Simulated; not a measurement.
**ZrS2: geometry relaxation (part 1 of 2)**

System: ZrS2 (slab, 6 atoms in the cell).
Method: DFT r2SCAN, scalar-relativistic, plane waves, PAW, no spin polarisation.

The structure derives from a Materials Project entry.

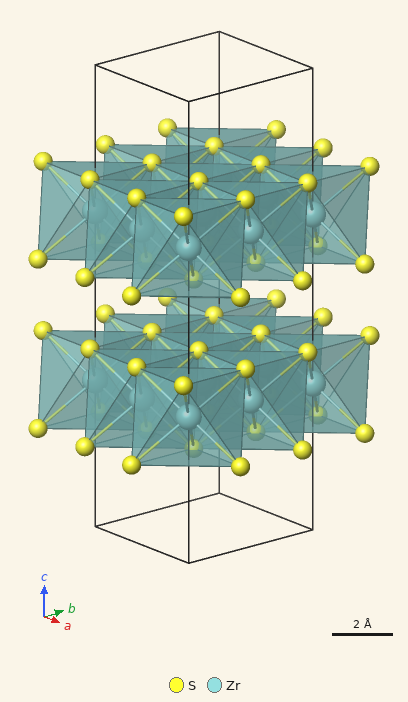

The starting structure (polyhedral view of the 2 × 2 repeat of the cell, with the vacuum cut short, seen slightly off an axis; polyhedra are completed across the faces of the cell).

## Input
```yaml
crystal:
  lattice:
    - [3.642112929, 0.0, 0.0]
    - [-1.8210564645, 3.15416232, 0.0]
    - [0.0, 0.0, 43.281819751]
  atoms:
    - { symbol: S, position: [0.6666666667, 0.3333333333, 0.3999347292] }
    - { symbol: Zr, position: [0.0, 0.0, 0.433693215] }
    - { symbol: S, position: [0.3333333333, 0.6666666667, 0.4673821091] }
    - { symbol: S, position: [0.6666666667, 0.3333333333, 0.5326178909] }
    - { symbol: Zr, position: [0.0, 0.0, 0.566306785] }
    - { symbol: S, position: [0.3333333333, 0.6666666667, 0.6000652708] }
  periodic: [true, true, false]
basis:
  ecutwfc: 500
kpoints:
  mp_grid: { grid: [9, 9, 1] }
hamiltonian:
  xc: r2scan
scf:
  occupations: { method: gaussian, width: 0.02 }
output:
  forces: true
  stress: true
  eigenvalues: true
  write_density: true
  write_potential: true
  elf: true
  volumetric_format: npy
relax:
  adjacent_minimum: "off"
  f_tol: 0.005
  max_steps: 50
  cell: { stress_2d_tol: 0.02 }
```

Hardware: 2 threads of Intel Xeon @ 2.50GHz (Skylake/Cascade Lake), 32 GiB of memory available, shared host.

Launch command:
```bash
dft run input.yaml --threads 2 --pin off --max-ram 5120MiB --backend cpu --events-out ev --progress --plain --runs-dir out
```

## What the program printed
```
Engine: dft, x86_64-unknown-linux-gnu
Pseudopotentials: kind: paw
Pseudopotential: S, paw, valence charge 6, recommended cutoff 500 eV (meta_gga), S.paw
Pseudopotential: Zr, paw, valence charge 12, recommended cutoff 500 eV (meta_gga), Zr.paw
Functional definition: r2SCAN
  parameter k0 = 0.174
  parameter k1 = 0.065
  parameter a1 = 4.9479
  exchange = r2scan_x(k0 = k0, k1 = k1, a1 = a1)
  correlation = r2scan_c
Crystal: 6 atoms, lattice volume = 497.214 Å³
Basis set: ecut = 500 eV, 12721 PW (Γ), exchange–correlation on 108×108×1280 points (64 copies of the dense FFT grid, shifted against one another)
Bands: 30, of which v1, the nominal top of the filled ones, is band 24 counted from 1 (23 counted from 0)
Symmetry: 12 space group operations
Space group: P-3m1 (ITA 164), of the structure as read, at distance tolerance 7.9e-5 Å
k-points: 12 of 81
Non-local potential: S, projectors of the file, l = 0: 2, l = 1: 2, l = 2: 2
Non-local potential: Zr, projectors of the file, l = 0: 3, l = 1: 2, l = 2: 2, l = 3: 2
PAW form: soft (Blöchl's): semilocal exchange-correlation on the pseudo side does not see the compensation charge
PAW frozen core: S, regenerated for the run's functional (the file was generated under x = pbe(κ = 0.804, μ = 0.2195149727645171), c = pbe(β = 0.06672455060314922))
PAW frozen core: Zr, regenerated for the run's functional (the file was generated under x = pbe(κ = 0.804, μ = 0.2195149727645171), c = pbe(β = 0.06672455060314922))
PAW one-centre angular grid: S, 302 points (default); XC on 160 Gauss nodes
PAW one-centre angular grid: Zr, 590 points (default); XC on 160 Gauss nodes
Initial density: superposition of atomic densities (neutral atoms: chi_scale 0, normalization atom), corrected by the library's trained network
Initial wavefunctions: pseudopotential atomic-orbital guess
Functional: x = r2scan, c = r2scan; τ floored in thin density (d = 2e-4 eV/Å³)
SCF iter   1: F=—  HF=-12023.943603 eV  |F-HF|=—  |Δ(HF+E_count)|=         —  Δρ=3.95e-3  dr2=1.84e-1  dr2_τ=7.28e-2  ethr=1.77e-3  ⟨swp⟩=12.0  Hψ=2413  notcnv=0
preconditioner: auto → Resta (q_TF=auto, 1.848 Å⁻¹)  ε∞=2.4  [insulator: Δε(μ)=1.457 eV  Ē_g=7.929 eV  σ=0.020 eV  W_gap=1.00  n_scr=24 (ndim 8)  ℏωp=9.4 eV  f_vac=0.715  D(μ)=0.00/eV (n_scr^D=0)  ε∞_Penn≈2.4  vacuum switching on, ρ_ref=4.6e-3 e/Å³]
SCF iter   2: F=—  HF=-12023.987443 eV  |F-HF|=—  |Δ(HF+E_count)|=   4.38e-2  Δρ=2.00e-3  dr2=3.08e-2  dr2_τ=5.70e-3  ethr=3.84e-4  ⟨swp⟩=4.8  Hψ=940  notcnv=0  defer=24
SCF iter   3: F=—  HF=-12023.985438 eV  |F-HF|=—  |Δ(HF+E_count)|=   2.00e-3  Δρ=1.10e-3  dr2=8.33e-3  dr2_τ=2.88e-4  ethr=6.42e-5  ⟨swp⟩=3.0  Hψ=659  notcnv=0  defer=24
SCF iter   4: F=—  HF=-12023.985658 eV  |F-HF|=—  |Δ(HF+E_count)|=   2.20e-4  Δρ=5.72e-4  dr2=3.33e-3  dr2_τ=9.85e-5  ethr=1.73e-5  ⟨swp⟩=2.8  Hψ=599  notcnv=0  defer=24
SCF iter   5: F=—  HF=-12023.985529 eV  |F-HF|=—  |Δ(HF+E_count)|=   1.29e-4  Δρ=1.27e-4  dr2=6.21e-5  dr2_τ=6.81e-6  ethr=6.95e-6  ⟨swp⟩=2.7  Hψ=630  notcnv=0  defer=24
SCF iter   6: F=—  HF=-12023.985698 eV  |F-HF|=—  |Δ(HF+E_count)|=   1.69e-4  Δρ=4.65e-5  dr2=1.02e-5  dr2_τ=8.07e-7  ethr=1.29e-7  ⟨swp⟩=3.2  Hψ=808  notcnv=0  defer=24
SCF iter   7: F=—  HF=-12023.985707 eV  |F-HF|=—  |Δ(HF+E_count)|=   8.73e-6  Δρ=1.18e-5  dr2=1.45e-6  dr2_τ=1.90e-7  ethr=2.13e-8  ⟨swp⟩=3.6  Hψ=778  notcnv=0  defer=24
SCF iter   8: F=—  HF=-12023.985707 eV  |F-HF|=—  |Δ(HF+E_count)|=   2.14e-7  Δρ=4.41e-6  dr2=1.40e-7  dr2_τ=7.26e-9  ethr=3.02e-9  ⟨swp⟩=3.1  Hψ=805  notcnv=0  defer=24
SCF iter   9: F=-12023.985707 eV  HF=-12023.985707 eV  |F-HF|=4.05e-9  |Δ(HF+E_count)|=   7.18e-8  Δρ=2.14e-6  dr2=3.01e-8  dr2_τ=1.29e-9  ethr=2.08e-10  ⟨swp⟩=23.8  Hψ=3904  notcnv=0
SCF 1 converged in 9 iterations: F = -12023.985707 eV  dr2 = 3.01e-8
  greatest PAW one-centre occupation: 0.989 electrons in one spin orbital (limit 2), on the Zr atom at site 4 (counted from 0), in its partial waves of l = 1
relax step   1: F+E_penalty+E_count = -12023.98570695 eV  Δ(F+E_penalty+E_count) = +0.000e0 eV  max|allowed force component| = 1.261e-1 eV/Å  Δτ_max = 0.0000 Å  P = +2.744 N/m  Ω = 497.214 Å³  fix = [c, alpha, beta]  reactions: c +0.000 N/m  (9 SCF iters, dr2 threshold 1.00e-7 eV, accepted)
Crystal: 6 atoms, lattice volume = 516.955 Å³
Basis set: ecut = 500 eV, 13141 PW (Γ), exchange–correlation on 108×108×1280 points (64 copies of the dense FFT grid, shifted against one another)
Initial density: handed on by an earlier stage of this run
Initial wavefunctions: those handed on with the density
iter 1 solved again at ethr=3.73e-4 eV; its pass at ethr=3.10e-3 eV (dr2=1.79e-1 eV) is discarded
SCF iter   1: F=—  HF=-12023.241028 eV  |F-HF|=—  |Δ(HF+E_count)|=         —  Δρ=6.13e-3  dr2=1.83e-1  dr2_τ=2.74e0  ethr=3.73e-4  ⟨swp⟩=2.0  Hψ=2907  notcnv=0
preconditioner: auto → Resta (q_TF=auto, 1.836 Å⁻¹)  ε∞=2.5  [insulator: Δε(μ)=1.670 eV  Ē_g=7.652 eV  σ=0.020 eV  W_gap=1.00  n_scr=24 (ndim 8)  ℏωp=9.2 eV  f_vac=0.711  D(μ)=0.00/eV (n_scr^D=0)  ε∞_Penn≈2.5  vacuum switching on, ρ_ref=4.2e-3 e/Å³]
SCF iter   2: F=—  HF=-12024.019908 eV  |F-HF|=—  |Δ(HF+E_count)|=   7.79e-1  Δρ=3.45e-3  dr2=8.80e-2  dr2_τ=2.60e-3  ethr=3.73e-4  ⟨swp⟩=3.3  Hψ=795  notcnv=0
SCF iter   3: F=—  HF=-12024.023736 eV  |F-HF|=—  |Δ(HF+E_count)|=   3.83e-3  Δρ=2.29e-3  dr2=5.45e-2  dr2_τ=1.60e-3  ethr=1.83e-4  ⟨swp⟩=3.8  Hψ=805  notcnv=0  defer=2
SCF iter   4: F=—  HF=-12024.023672 eV  |F-HF|=—  |Δ(HF+E_count)|=   6.40e-5  Δρ=4.52e-4  dr2=9.84e-4  dr2_τ=1.97e-4  ethr=1.14e-4  ⟨swp⟩=3.3  Hψ=691  notcnv=0  defer=6
SCF iter   5: F=—  HF=-12024.023573 eV  |F-HF|=—  |Δ(HF+E_count)|=   9.89e-5  Δρ=2.00e-4  dr2=1.63e-4  dr2_τ=9.84e-6  ethr=2.05e-6  ⟨swp⟩=3.3  Hψ=833  notcnv=0  defer=6
SCF iter   6: F=—  HF=-12024.023746 eV  |F-HF|=—  |Δ(HF+E_count)|=   1.73e-4  Δρ=3.94e-5  dr2=8.49e-6  dr2_τ=1.25e-6  ethr=3.40e-7  ⟨swp⟩=2.9  Hψ=712  notcnv=0  defer=6
SCF iter   7: F=—  HF=-12024.023748 eV  |F-HF|=—  |Δ(HF+E_count)|=   1.92e-6  Δρ=1.89e-5  dr2=4.34e-6  dr2_τ=3.75e-7  ethr=1.77e-8  ⟨swp⟩=3.8  Hψ=891  notcnv=0  defer=6
SCF iter   8: F=-12024.023747 eV  HF=-12024.023747 eV  |F-HF|=1.64e-7  |Δ(HF+E_count)|=   4.77e-7  Δρ=4.55e-6  dr2=2.83e-7  dr2_τ=7.67e-9  ethr=1.25e-9  ⟨swp⟩=18.2  Hψ=4377  notcnv=0
SCF 2 converged in 8 iterations: F = -12024.023747 eV  dr2 = 2.83e-7
  greatest PAW one-centre occupation: 0.988 electrons in one spin orbital (limit 2), on the Zr atom at site 4 (counted from 0), in its partial waves of l = 1
relax step   2: F+E_penalty+E_count = -12024.02374723 eV  Δ(F+E_penalty+E_count) = -3.804e-2 eV  max|allowed force component| = 2.409e-1 eV/Å  Δτ_max = 0.1939 Å  P = +0.023 N/m  Ω = 516.955 Å³  energy of the carried Pulay correction = -1.251e-3 eV  fix = [c, alpha, beta]  reactions: c +0.000 N/m  (8 SCF iters, dr2 threshold 6.00e-7 eV, accepted)
Crystal: 6 atoms, lattice volume = 511.584 Å³
Basis set: ecut = 500 eV, 13045 PW (Γ), exchange–correlation on 108×108×1280 points (64 copies of the dense FFT grid, shifted against one another)
iter 1 solved again at ethr=5.19e-5 eV; its pass at ethr=3.10e-3 eV (dr2=2.49e-2 eV) is discarded
SCF iter   1: F=—  HF=-12024.013209 eV  |F-HF|=—  |Δ(HF+E_count)|=         —  Δρ=1.98e-3  dr2=2.44e-2  dr2_τ=2.46e-1  ethr=5.19e-5  ⟨swp⟩=2.6  Hψ=2679  notcnv=0
preconditioner: auto → Resta (q_TF=auto, 1.839 Å⁻¹)  ε∞=2.5  [insulator: Δε(μ)=1.567 eV  Ē_g=7.676 eV  σ=0.020 eV  W_gap=1.00  n_scr=24 (ndim 8)  ℏωp=9.3 eV  f_vac=0.707  D(μ)=0.00/eV (n_scr^D=0)  ε∞_Penn≈2.5  vacuum switching on, ρ_ref=4.3e-3 e/Å³]
SCF iter   2: F=—  HF=-12024.037890 eV  |F-HF|=—  |Δ(HF+E_count)|=   2.47e-2  Δρ=1.09e-3  dr2=7.38e-3  dr2_τ=5.06e-4  ethr=5.08e-5  ⟨swp⟩=3.1  Hψ=805  notcnv=0
SCF iter   3: F=—  HF=-12024.038275 eV  |F-HF|=—  |Δ(HF+E_count)|=   3.85e-4  Δρ=6.89e-4  dr2=3.15e-3  dr2_τ=1.36e-4  ethr=1.54e-5  ⟨swp⟩=3.1  Hψ=742  notcnv=0
SCF iter   4: F=—  HF=-12024.038723 eV  |F-HF|=—  |Δ(HF+E_count)|=   4.48e-4  Δρ=2.09e-4  dr2=7.76e-4  dr2_τ=5.22e-5  ethr=6.56e-6  ⟨swp⟩=3.0  Hψ=768  notcnv=0
SCF iter   5: F=—  HF=-12024.038644 eV  |F-HF|=—  |Δ(HF+E_count)|=   7.90e-5  Δρ=8.62e-5  dr2=3.26e-5  dr2_τ=1.50e-6  ethr=1.62e-6  ⟨swp⟩=3.0  Hψ=613  notcnv=0
SCF iter   6: F=—  HF=-12024.038765 eV  |F-HF|=—  |Δ(HF+E_count)|=   1.21e-4  Δρ=2.50e-5  dr2=3.60e-6  dr2_τ=8.71e-7  ethr=6.79e-8  ⟨swp⟩=2.9  Hψ=758  notcnv=0
SCF iter   7: F=-12024.038769 eV  HF=-12024.038768 eV  |F-HF|=6.69e-7  |Δ(HF+E_count)|=   3.32e-6  Δρ=6.89e-6  dr2=4.18e-7  dr2_τ=1.59e-8  ethr=1.25e-9  ⟨swp⟩=16.6  Hψ=4501  notcnv=0
SCF 3 converged in 7 iterations: F = -12024.038769 eV  dr2 = 4.18e-7
relax step   3: F+E_penalty+E_count = -12024.03876858 eV  Δ(F+E_penalty+E_count) = -1.502e-2 eV  max|allowed force component| = 5.292e-2 eV/Å  Δτ_max = 0.0757 Å  P = -0.358 N/m  Ω = 511.584 Å³  energy of the carried Pulay correction = -9.154e-4 eV  fix = [c, alpha, beta]  reactions: c -0.000 N/m  (7 SCF iters, dr2 threshold 6.00e-7 eV, accepted)
Crystal: 6 atoms, lattice volume = 511.027 Å³
iter 1 solved again at ethr=8.52e-7 eV; its pass at ethr=3.10e-3 eV (dr2=4.09e-4 eV) is discarded
SCF iter   1: F=—  HF=-12024.039106 eV  |F-HF|=—  |Δ(HF+E_count)|=         —  Δρ=1.28e-4  dr2=3.68e-4  dr2_τ=2.54e-4  ethr=8.52e-7  ⟨swp⟩=2.8  Hψ=2254  notcnv=0
preconditioner: auto → Resta (q_TF=auto, 1.839 Å⁻¹)  ε∞=2.5  [insulator: Δε(μ)=1.546 eV  Ē_g=7.664 eV  σ=0.020 eV  W_gap=1.00  n_scr=24 (ndim 8)  ℏωp=9.3 eV  f_vac=0.708  D(μ)=0.00/eV (n_scr^D=0)  ε∞_Penn≈2.5  vacuum switching on, ρ_ref=4.3e-3 e/Å³]
SCF iter   2: F=—  HF=-12024.039187 eV  |F-HF|=—  |Δ(HF+E_count)|=   8.07e-5  Δρ=6.95e-5  dr2=4.79e-5  dr2_τ=8.32e-6  ethr=7.66e-7  ⟨swp⟩=3.1  Hψ=659  notcnv=0
SCF iter   3: F=—  HF=-12024.039285 eV  |F-HF|=—  |Δ(HF+E_count)|=   9.86e-5  Δρ=2.37e-5  dr2=4.00e-6  dr2_τ=2.37e-7  ethr=9.97e-8  ⟨swp⟩=2.8  Hψ=656  notcnv=0
SCF iter   4: F=—  HF=-12024.039287 eV  |F-HF|=—  |Δ(HF+E_count)|=   1.03e-6  Δρ=8.45e-6  dr2=9.22e-7  dr2_τ=2.94e-8  ethr=8.32e-9  ⟨swp⟩=3.0  Hψ=712  notcnv=0
SCF iter   5: F=—  HF=-12024.039287 eV  |F-HF|=—  |Δ(HF+E_count)|=   8.16e-8  Δρ=4.05e-6  dr2=2.89e-7  dr2_τ=7.14e-9  ethr=1.92e-9  ⟨swp⟩=2.8  Hψ=632  notcnv=0
SCF iter   6: F=-12024.039287 eV  HF=-12024.039287 eV  |F-HF|=1.30e-8  |Δ(HF+E_count)|=   3.46e-8  Δρ=1.68e-6  dr2=4.42e-8  dr2_τ=8.95e-10  ethr=3.65e-10  ⟨swp⟩=15.8  Hψ=3641  notcnv=0
SCF 4 converged in 6 iterations: F = -12024.039287 eV  dr2 = 4.42e-8
relax step   4: F+E_penalty+E_count = -12024.03928662 eV  Δ(F+E_penalty+E_count) = -5.180e-4 eV  max|allowed force component| = 3.238e-3 eV/Å  Δτ_max = 0.0033 Å  P = -0.030 N/m  Ω = 511.027 Å³  energy of the carried Pulay correction = -8.803e-4 eV  fix = [c, alpha, beta]  reactions: c -0.000 N/m  (6 SCF iters, dr2 threshold 1.75e-7 eV, accepted)
Crystal: 6 atoms, lattice volume = 510.929 Å³
iter 1 solved again at ethr=5.08e-8 eV; its pass at ethr=3.10e-3 eV (dr2=2.44e-5 eV) is discarded
SCF iter   1: F=—  HF=-12024.039012 eV  |F-HF|=—  |Δ(HF+E_count)|=         —  Δρ=7.33e-5  dr2=2.46e-5  dr2_τ=3.77e-4  ethr=5.08e-8  ⟨swp⟩=3.2  Hψ=2457  notcnv=0
preconditioner: auto → Resta (q_TF=auto, 1.840 Å⁻¹)  ε∞=2.5  [insulator: Δε(μ)=1.550 eV  Ē_g=7.669 eV  σ=0.020 eV  W_gap=1.00  n_scr=24 (ndim 8)  ℏωp=9.3 eV  f_vac=0.708  D(μ)=0.00/eV (n_scr^D=0)  ε∞_Penn≈2.5  vacuum switching on, ρ_ref=4.3e-3 e/Å³]
SCF iter   2: F=—  HF=-12024.039196 eV  |F-HF|=—  |Δ(HF+E_count)|=   1.83e-4  Δρ=4.02e-5  dr2=6.85e-6  dr2_τ=4.05e-7  ethr=5.08e-8  ⟨swp⟩=2.1  Hψ=658  notcnv=0
SCF iter   3: F=—  HF=-12024.039191 eV  |F-HF|=—  |Δ(HF+E_count)|=   4.34e-6  Δρ=2.29e-5  dr2=3.79e-6  dr2_τ=1.48e-7  ethr=1.43e-8  ⟨swp⟩=3.4  Hψ=712  notcnv=0
SCF iter   4: F=—  HF=-12024.039299 eV  |F-HF|=—  |Δ(HF+E_count)|=   1.08e-4  Δρ=4.38e-6  dr2=3.99e-7  dr2_τ=1.27e-8  ethr=7.91e-9  ⟨swp⟩=2.8  Hψ=639  notcnv=0
SCF iter   5: F=—  HF=-12024.039299 eV  |F-HF|=—  |Δ(HF+E_count)|=   1.35e-8  Δρ=1.80e-6  dr2=2.21e-8  dr2_τ=2.71e-9  ethr=8.31e-10  ⟨swp⟩=3.2  Hψ=698  notcnv=0
SCF iter   6: F=—  HF=-12024.039299 eV  |F-HF|=—  |Δ(HF+E_count)|=   4.69e-9  Δρ=7.43e-7  dr2=2.83e-9  dr2_τ=1.95e-10  ethr=4.61e-11  ⟨swp⟩=3.2  Hψ=780  notcnv=0
SCF iter   7: F=-12024.039299 eV  HF=-12024.039299 eV  |F-HF|=1.86e-10  |Δ(HF+E_count)|=   2.08e-9  Δρ=1.79e-7  dr2=1.20e-10  dr2_τ=1.87e-11  ethr=1.34e-12  ⟨swp⟩=12.2  Hψ=2988  notcnv=0
SCF 5 converged in 7 iterations: F = -12024.039299 eV  dr2 = 1.20e-10
relax step   5: F+E_penalty+E_count = -12024.03929885 eV  Δ(F+E_penalty+E_count) = -1.223e-5 eV  max|allowed force component| = 1.094e-3 eV/Å  Δτ_max = 0.0018 Å  P = -0.004 N/m  Ω = 510.929 Å³  energy of the carried Pulay correction = -8.742e-4 eV  fix = [c, alpha, beta]  reactions: c -0.000 N/m  (7 SCF iters, dr2 threshold 6.43e-10 eV, accepted)
Initial wavefunctions: pseudopotential atomic-orbital guess (no wavefunctions were taken with the density)
iter 1 solved again at ethr=5.95e-8 eV; its pass at ethr=3.10e-3 eV (dr2=2.86e-5 eV) is discarded
SCF iter   1: F=—  HF=-12024.039988 eV  |F-HF|=—  |Δ(HF+E_count)|=         —  Δρ=2.86e-5  dr2=3.86e-7  dr2_τ=3.71e-6  ethr=5.95e-8  ⟨swp⟩=6.3  Hψ=4209  notcnv=0
preconditioner: auto → Resta (q_TF=auto, 1.840 Å⁻¹)  ε∞=2.5  [insulator: Δε(μ)=1.550 eV  Ē_g=7.670 eV  σ=0.020 eV  W_gap=1.00  n_scr=24 (ndim 8)  ℏωp=9.3 eV  f_vac=0.708  D(μ)=0.00/eV (n_scr^D=0)  ε∞_Penn≈2.5  vacuum switching on, ρ_ref=4.3e-3 e/Å³]
SCF iter   2: F=—  HF=-12024.040171 eV  |F-HF|=—  |Δ(HF+E_count)|=   1.83e-4  Δρ=1.46e-5  dr2=1.00e-7  dr2_τ=2.43e-7  ethr=8.05e-10  ⟨swp⟩=3.9  Hψ=956  notcnv=0
SCF iter   3: F=—  HF=-12024.040203 eV  |F-HF|=—  |Δ(HF+E_count)|=   3.20e-5  Δρ=7.60e-7  dr2=7.96e-9  dr2_τ=7.11e-10  ethr=2.09e-10  ⟨swp⟩=3.8  Hψ=889  notcnv=0
SCF iter   4: F=—  HF=-12024.040203 eV  |F-HF|=—  |Δ(HF+E_count)|=   1.45e-8  Δρ=3.51e-7  dr2=2.68e-9  dr2_τ=1.31e-10  ethr=1.66e-11  ⟨swp⟩=2.9  Hψ=650  notcnv=0
SCF iter   5: F=—  HF=-12024.040203 eV  |F-HF|=—  |Δ(HF+E_count)|=   3.02e-9  Δρ=1.50e-7  dr2=1.87e-10  dr2_τ=1.26e-11  ethr=5.58e-12  ⟨swp⟩=2.5  Hψ=590  notcnv=0
SCF iter   6: F=—  HF=-12024.040203 eV  |F-HF|=—  |Δ(HF+E_count)|=   1.16e-9  Δρ=5.68e-8  dr2=3.34e-11  dr2_τ=2.96e-12  ethr=1.00e-12  ⟨swp⟩=2.9  Hψ=696  notcnv=0
SCF iter   7: F=—  HF=-12024.040203 eV  |F-HF|=—  |Δ(HF+E_count)|=  5.91e-10  Δρ=1.75e-8  dr2=4.83e-12  dr2_τ=3.30e-13  ethr=1.00e-12  ⟨swp⟩=9.5  Hψ=2644  notcnv=0
SCF iter   8: F=-12024.040203 eV  HF=-12024.040203 eV  |F-HF|=3.82e-10  |Δ(HF+E_count)|=  1.06e-10  Δρ=4.85e-9  dr2=2.61e-13  dr2_τ=1.45e-14  ethr=1.00e-12  ⟨swp⟩=6.9  Hψ=1718  notcnv=0
SCF 6 converged in 8 iterations: F = -12024.040203 eV  dr2 = 2.61e-13
relax step   6: F+E_penalty+E_count = -12024.04020288 eV  Δ(F+E_penalty+E_count) = -9.040e-4 eV  max|allowed force component| = 1.110e-3 eV/Å  Δτ_max = 0.0000 Å  P = -0.002 N/m  Ω = 510.929 Å³  fix = [c, alpha, beta]  reactions: c -0.000 N/m  stress off target by 1.67e-3 N/m on what of the cell is left free  SCF on the basis re-selected at this cell (its energy is not comparable with the rows above)  (8 SCF iters)
```

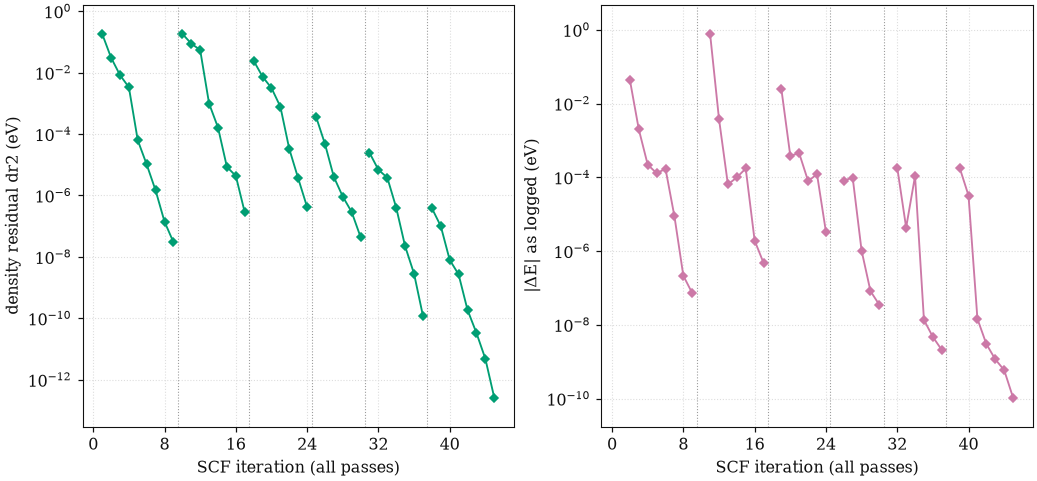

Convergence of the self-consistent field: density residual dr2 and size of the energy change against the SCF iteration. The dotted lines part the SCF passes of the relaxation: geometry steps, rejected trials and re-solves on a re-selected basis. The 6 passes take 6 to 9 iterations each, 45 in all.

Cost: the r2SCAN cell relaxation behind this (6 atoms in its input) took 1.9 min on 2 threads of Intel Xeon Platinum 8259CL (Skylake/Cascade Lake). The machine was shared, so the time is rough. The program was a development build.
